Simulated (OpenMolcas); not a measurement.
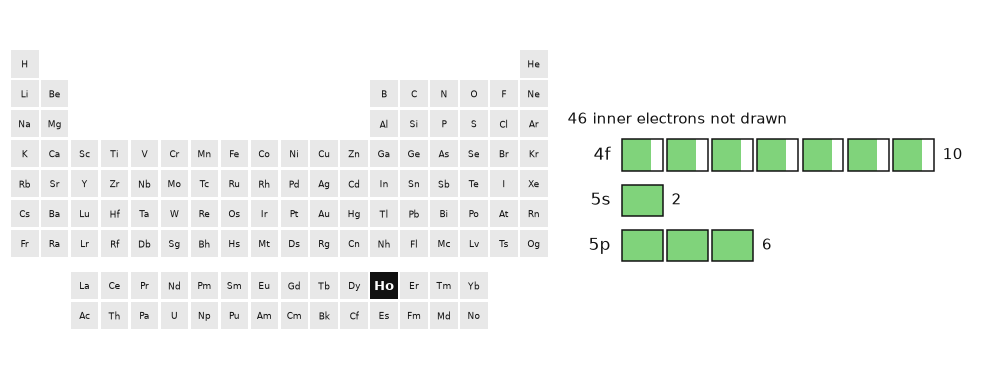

Left, the place of holmium in the periodic table; right, the outer shells of the leading configuration of the lowest level: a box for each of the 2l + 1 orbitals, shaded by the share of the shell that is filled, with the electron count at the right.

# Multiconfigurational calculation: Ho³⁺ (part 1 of 2)

System: Ho³⁺, among 6 point charges of −0.5 e at 2.65 Å, octahedron (Oh), whose field is part of the energies.
Method: state-averaged CASSCF, active space 10 electrons in the shell 4f, basis ANO-RCC-VDZP, DKH2 scalar Hamiltonian, spin-orbit coupling by RASSI with atomic mean-field integrals (OpenMolcas).

**Input**
```
&GATEWAY
Coord
1

Ho 0.0 0.0 0.0
Basis=ANO-RCC-VDZP
Group=XYZ
NoMove
AngMom=0.0 0.0 0.0
AMFI
XField
3 Angstrom 0
2.650000 0.000000 0.000000 -0.500000
0.000000 2.650000 0.000000 -0.500000
0.000000 0.000000 2.650000 -0.500000
&SEWARD
&RASSCF
FileOrb=start.orb
Symmetry=1
Spin=5
nActEl=10 0 0
Inactive=15 12
Ras2=0 7
CIRoot=35 35 1
SDav=35
CIMx=300
Iter=120 100
PrWF=0.3
OrbListing=Nothing
MaxOrb=0
>>> COPY $Project.JobIph JOB001
&RASSCF
FileOrb=start.orb
Symmetry=1
Spin=3
nActEl=10 0 0
Inactive=15 12
Ras2=0 7
CIRoot=162 162 1
SDav=210
CIMx=300
Iter=120 100
PrWF=0.3
OrbListing=Nothing
MaxOrb=0
CIOnly
>>> COPY $Project.JobIph JOB002
&RASSCF
FileOrb=start.orb
Symmetry=1
Spin=1
nActEl=10 0 0
Inactive=15 12
Ras2=0 7
CIRoot=162 162 1
SDav=196
CIMx=300
Iter=120 100
PrWF=0.3
OrbListing=Nothing
MaxOrb=0
CIOnly
>>> COPY $Project.JobIph JOB003
&RASSI
NrOfJobIphs=3 30 106 31
1 2 3 4 5 6 7 8 9 10 11 12 13 14 15 16 17 18 19 20 21 22 23 24 25 26 27
28 29 30
1 2 3 4 5 6 7 8 9 10 11 12 13 14 15 16 17 18 19 20 21 22 23 24 25 26 27
28 29 30 31 32 33 34 35 36 37 38 39 40 41 42 43 44 45 46 47 48 49 50 51
52 53 54 55 56 57 58 59 60 61 62 63 64 65 66 67 68 69 70 71 72 73 74 75
76 77 78 79 80 81 82 83 84 85 86 87 88 89 90 91 92 93 94 95 96 97 98 99
100 101 102 103 104 105 106
1 2 3 4 5 6 7 8 9 10 11 12 13 14 15 16 17 18 19 20 21 22 23 24 25 26 27
28 29 30 31
IphNames
JOB001
JOB002
JOB003
EJob
SpinOrbit
DIPRint=1.0
SOCoupling=1000.0
Subsets=2
Property=9
'ANGMOM' 1 'ANGMOM' 2 'ANGMOM' 3 'MLTPL  1' 1 'MLTPL  1' 2 'MLTPL  1' 3
'AMFI' 1 'AMFI' 2 'AMFI' 3
SOProperty=3
'ANGMOM' 1 'ANGMOM' 2 'ANGMOM' 3
```

The file start.orb holds starting orbitals from an earlier step. A driver script formed the levels outside the program, from RASSI's spin-orbit matrix and the active-space energies, averaged over the components of each term or state.

Run as:
```bash
OMP_NUM_THREADS=1 MOLCAS_MEM=2252 MOLCAS_PROJECT=a pymolcas a.inp > a.log  # once for each step of the input, in one work folder
```

**The program's output (extracts)**
```
--- SEWARD ---
Basis set label: HO.ANO-RCC...7S6P4D2F1G.

      Electronic valence basis set:
      ------------------
      Associated Effective Charge  67.000000 au
      Associated Actual Charge     67.000000 au
      Nuclear Model: Point charge

      Shell  nPrim  nBasis  Cartesian Spherical Contaminant
         s      25       7        X
         p      22       6        X
         d      15       4                 X
         f      11       2                 X
         g       4       1                 X
                  Relativistic Douglas-Kroll-Hess integrals:
                    - DKH order of Hamiltonian: 2
                    - DKH order of Properties : 0
                  Atomic mean-field integrals
--- RASSCF ---
Wave function specifications:
      -----------------------------

      Number of closed shell electrons          54
      Number of electrons in active shells      10
      Max number of holes in RAS1 space          0
      Max nr of electrons in RAS3 space          0
      Number of inactive orbitals               27
      Number of active orbitals                  7
      Number of secondary orbitals              34
      Spin quantum number                      2.0
      State symmetry                             1
Orbital specifications:
      -----------------------

      Symmetry species                           1   2
                                                ag  au
      Frozen orbitals                            0   0
      Inactive orbitals                         15  12
      Active orbitals                            0   7
      RAS1 orbitals                              0   0
      RAS2 orbitals                              0   7
      RAS3 orbitals                              0   0
      Secondary orbitals                        21  13
      Deleted orbitals                           0   0
      Number of basis functions                 36  32
      Number of CSFs                            35
      Number of root(s) required                35
      Iter CI   SX   CI       RASSCF       Energy    max ROT     max BLB   max BLB  Level Ln srch  Step   QN
          iter iter root      energy       change     param      element    value   shift minimum  type update
 Nr of preliminary CI iterations:   1
      Total energies have been shifted. Add               -12000.00 au
        1   1    7    0  -605.13620866    0.00E+00  -6.70E-02   16  29 2  3.15E-01*  0.00   0.00    SX    NO
        2   1    8    0  -605.17848614   -4.23E-02* -7.22E-02   14  27 2 -3.02E-01*  0.00   0.00    SX    NO
        3   1    7    0  -605.16859727    9.89E-03*  7.08E-02   16  29 2  3.27E-01*  0.00   0.00    SX    NO
        4   1    8    0  -605.17870646   -1.01E-02*  7.13E-02   14  27 2 -2.98E-01*  0.00   0.00    SX    NO
        5   1    7    0  -605.16768781    1.10E-02*  2.22E-02   14  27 2  3.30E-01*  0.00   0.49    LS   YES
        6   1    7    0  -605.26280130   -9.51E-02* -2.55E-02   14  27 2  1.27E-01*  0.00   1.64    SX   YES
        7   1    7    0  -605.26927868   -6.48E-03* -2.08E-02   14  27 2 -9.66E-02*  0.00   0.56    SX   YES
        8   1    7    0  -605.27169514   -2.42E-03* -1.84E-02   14  27 2  8.63E-02*  0.00   0.53    SX   YES
        9   1    7    0  -605.27344018   -1.75E-03* -1.66E-02   14  27 2 -7.49E-02*  0.00   0.53    SX   YES
       10   1    7    0  -605.27427776   -8.38E-04*  1.54E-02   14  27 2  7.05E-02*  0.00   0.52    SX   YES
        ...
       26   1    7    0  -605.27718366    5.98E-06*  7.58E-03   14  27 2  4.71E-02*  0.00   0.50    SX   YES
       27   1    7    0  -605.27913154   -1.95E-03*  2.23E-03   14  27 2 -1.95E-02*  0.00   0.70    QN   YES
       28   1    4    0  -605.27954382   -4.12E-04*  1.09E-05   12  25 2  7.25E-05   0.00   1.00    QN   YES
       29   1    3    0  -605.27954382   -4.52E-09  -1.35E-06   11  24 2  6.91E-06   0.00   1.12    QN   YES
      Convergence after 29 iterations
       30   1    3    0  -605.27954382   -7.82E-11  -1.35E-06   18  31 2  1.62E-07   0.00   1.12    QN   YES
      Natural orbitals and occupation numbers for root  1
      sym 2:   1.834953   1.000000   1.165047   1.165047   1.165047   1.834953   1.834953
      Natural orbitals and occupation numbers for root  2
      sym 2:   1.554000   1.576586   1.485754   1.419487   1.008891   1.513306   1.441975
      Natural orbitals and occupation numbers for root  3
      sym 2:   1.187550   1.757314   1.241774   1.266134   1.734664   1.303823   1.508742
::    RASSCF root number  1 Total energy: -12605.36061451
::    RASSCF root number  2 Total energy: -12605.36060952
::    RASSCF root number  3 Total energy: -12605.36060952
::    RASSCF root number  4 Total energy: -12605.36060952
::    RASSCF root number  5 Total energy: -12605.36060714
::    RASSCF root number  6 Total energy: -12605.36060714
::    RASSCF root number  7 Total energy: -12605.36045772
::    RASSCF root number  8 Total energy: -12605.36045772
::    RASSCF root number  9 Total energy: -12605.36045772
::    RASSCF root number 10 Total energy: -12605.36044152
::    RASSCF root number 11 Total energy: -12605.36044152
::    RASSCF root number 12 Total energy: -12605.36044152
::    RASSCF root number 13 Total energy: -12605.36041798
::    RASSCF root number 14 Total energy: -12605.27962802
::    RASSCF root number 15 Total energy: -12605.27962802
::    RASSCF root number 16 Total energy: -12605.27962802
::    RASSCF root number 17 Total energy: -12605.27954495
::    RASSCF root number 18 Total energy: -12605.27950977
::    RASSCF root number 19 Total energy: -12605.27950977
::    RASSCF root number 20 Total energy: -12605.27950977
::    RASSCF root number 21 Total energy: -12605.27939581
::    RASSCF root number 22 Total energy: -12605.23349352
::    RASSCF root number 23 Total energy: -12605.23349352
::    RASSCF root number 24 Total energy: -12605.23349352
::    RASSCF root number 25 Total energy: -12605.23325487
::    RASSCF root number 26 Total energy: -12605.23325487
::    RASSCF root number 27 Total energy: -12605.23314872
::    RASSCF root number 28 Total energy: -12605.23314872
::    RASSCF root number 29 Total energy: -12605.23314872
::    RASSCF root number 30 Total energy: -12605.23299971
--- RASSCF ---
Wave function specifications:
      -----------------------------

      Number of closed shell electrons          54
      Number of electrons in active shells      10
      Max number of holes in RAS1 space          0
      Max nr of electrons in RAS3 space          0
      Number of inactive orbitals               27
      Number of active orbitals                  7
      Number of secondary orbitals              34
      Spin quantum number                      1.0
      State symmetry                             1
Orbital specifications:
      -----------------------

      Symmetry species                           1   2
                                                ag  au
      Frozen orbitals                            0   0
      Inactive orbitals                         15  12
      Active orbitals                            0   7
      RAS1 orbitals                              0   0
      RAS2 orbitals                              0   7
      RAS3 orbitals                              0   0
      Secondary orbitals                        21  13
      Deleted orbitals                           0   0
      Number of basis functions                 36  32
      Number of CSFs                           210
      Number of root(s) required               162
      Iter CI   SX   CI       RASSCF       Energy    max ROT     max BLB   max BLB  Level Ln srch  Step   QN
          iter iter root      energy       change     param      element    value   shift minimum  type update
 Nr of preliminary CI iterations:   1
        1   1    0    0-12605.16950909    0.00E+00   0.00E+00   16  29 2 -9.89E-03*  0.00   0.00    SX    NO
      Natural orbitals and occupation numbers for root  1
      sym 2:   1.428309   1.406418   1.442431   1.420978   1.412527   1.438799   1.450538
      Natural orbitals and occupation numbers for root  2
      sym 2:   1.442431   1.406194   1.428383   1.412812   1.421226   1.438625   1.450329
      Natural orbitals and occupation numbers for root  3
      sym 2:   1.448553   1.408998   1.410575   1.443488   1.447115   1.420175   1.421095
::    RASSCF root number  1 Total energy: -12605.26408548
::    RASSCF root number  2 Total energy: -12605.26408548
::    RASSCF root number  3 Total energy: -12605.26408548
::    RASSCF root number  4 Total energy: -12605.26408511
::    RASSCF root number  5 Total energy: -12605.26408511
::    RASSCF root number  6 Total energy: -12605.26408511
::    RASSCF root number  7 Total energy: -12605.26406428
::    RASSCF root number  8 Total energy: -12605.26406284
::    RASSCF root number  9 Total energy: -12605.26406284
::    RASSCF root number 10 Total energy: -12605.26406284
::    RASSCF root number 11 Total energy: -12605.26406177
::    RASSCF root number 12 Total energy: -12605.26406177
::    RASSCF root number 13 Total energy: -12605.26405687
::    RASSCF root number 14 Total energy: -12605.26405687
::    RASSCF root number 15 Total energy: -12605.26405687
::    RASSCF root number 16 Total energy: -12605.23725850
::    RASSCF root number 17 Total energy: -12605.23725850
::    RASSCF root number 18 Total energy: -12605.23725850
::    RASSCF root number 19 Total energy: -12605.23722716
::    RASSCF root number 20 Total energy: -12605.23722716
::    RASSCF root number 21 Total energy: -12605.23722716
::    RASSCF root number 22 Total energy: -12605.23710437
::    RASSCF root number 23 Total energy: -12605.23710437
::    RASSCF root number 24 Total energy: -12605.23708418
::    RASSCF root number 25 Total energy: -12605.23708418
::    RASSCF root number 26 Total energy: -12605.23708418
::    RASSCF root number 27 Total energy: -12605.22698608
::    RASSCF root number 28 Total energy: -12605.22698608
::    RASSCF root number 29 Total energy: -12605.22698276
::    RASSCF root number 30 Total energy: -12605.22698276
--- RASSCF ---
Wave function specifications:
      -----------------------------

      Number of closed shell electrons          54
      Number of electrons in active shells      10
      Max number of holes in RAS1 space          0
      Max nr of electrons in RAS3 space          0
      Number of inactive orbitals               27
      Number of active orbitals                  7
      Number of secondary orbitals              34
      Spin quantum number                      0.0
      State symmetry                             1
Orbital specifications:
      -----------------------

      Symmetry species                           1   2
                                                ag  au
      Frozen orbitals                            0   0
      Inactive orbitals                         15  12
      Active orbitals                            0   7
      RAS1 orbitals                              0   0
      RAS2 orbitals                              0   7
      RAS3 orbitals                              0   0
      Secondary orbitals                        21  13
      Deleted orbitals                           0   0
      Number of basis functions                 36  32
      Number of CSFs                           196
      Number of root(s) required               162
      Iter CI   SX   CI       RASSCF       Energy    max ROT     max BLB   max BLB  Level Ln srch  Step   QN
          iter iter root      energy       change     param      element    value   shift minimum  type update
 Nr of preliminary CI iterations:   1
        1   1    0    0-12605.08790032    0.00E+00   0.00E+00   16  29 2 -1.71E-02*  0.00   0.00    SX    NO
      Natural orbitals and occupation numbers for root  1
      sym 2:   1.663350   1.620696   1.274796   1.170166   1.344711   1.385868   1.540414
      Natural orbitals and occupation numbers for root  2
      sym 2:   1.611631   1.707871   1.090494   1.338410   1.289249   1.421180   1.541166
      Natural orbitals and occupation numbers for root  3
      sym 2:   1.613328   1.125362   1.438986   1.249333   1.345375   1.706811   1.520806
::    RASSCF root number  1 Total energy: -12605.20512045
::    RASSCF root number  2 Total energy: -12605.20512045
::    RASSCF root number  3 Total energy: -12605.20512045
::    RASSCF root number  4 Total energy: -12605.20511922
::    RASSCF root number  5 Total energy: -12605.20511922
::    RASSCF root number  6 Total energy: -12605.20511248
::    RASSCF root number  7 Total energy: -12605.20511248
::    RASSCF root number  8 Total energy: -12605.20511248
::    RASSCF root number  9 Total energy: -12605.20510304
::    RASSCF root number 10 Total energy: -12605.20510304
::    RASSCF root number 11 Total energy: -12605.20510304
::    RASSCF root number 12 Total energy: -12605.20507053
::    RASSCF root number 13 Total energy: -12605.20506162
::    RASSCF root number 14 Total energy: -12605.20506162
::    RASSCF root number 15 Total energy: -12605.20506162
::    RASSCF root number 16 Total energy: -12605.20505884
::    RASSCF root number 17 Total energy: -12605.20505884
::    RASSCF root number 18 Total energy: -12605.18757573
::    RASSCF root number 19 Total energy: -12605.18757573
::    RASSCF root number 20 Total energy: -12605.18757573
::    RASSCF root number 21 Total energy: -12605.18739293
::    RASSCF root number 22 Total energy: -12605.18739293
::    RASSCF root number 23 Total energy: -12605.17419051
::    RASSCF root number 24 Total energy: -12605.17407002
::    RASSCF root number 25 Total energy: -12605.17407002
::    RASSCF root number 26 Total energy: -12605.17407002
::    RASSCF root number 27 Total energy: -12605.17398274
::    RASSCF root number 28 Total energy: -12605.17398274
::    RASSCF root number 29 Total energy: -12605.17375856
::    RASSCF root number 30 Total energy: -12605.17375856
```

(Continued in part 2.) Outcome of the run: converged.

Cost: the OpenMolcas run behind this took 68 s of wall time on one thread of Arm Neoverse V2. The host was shared with other jobs, which can slow a run.
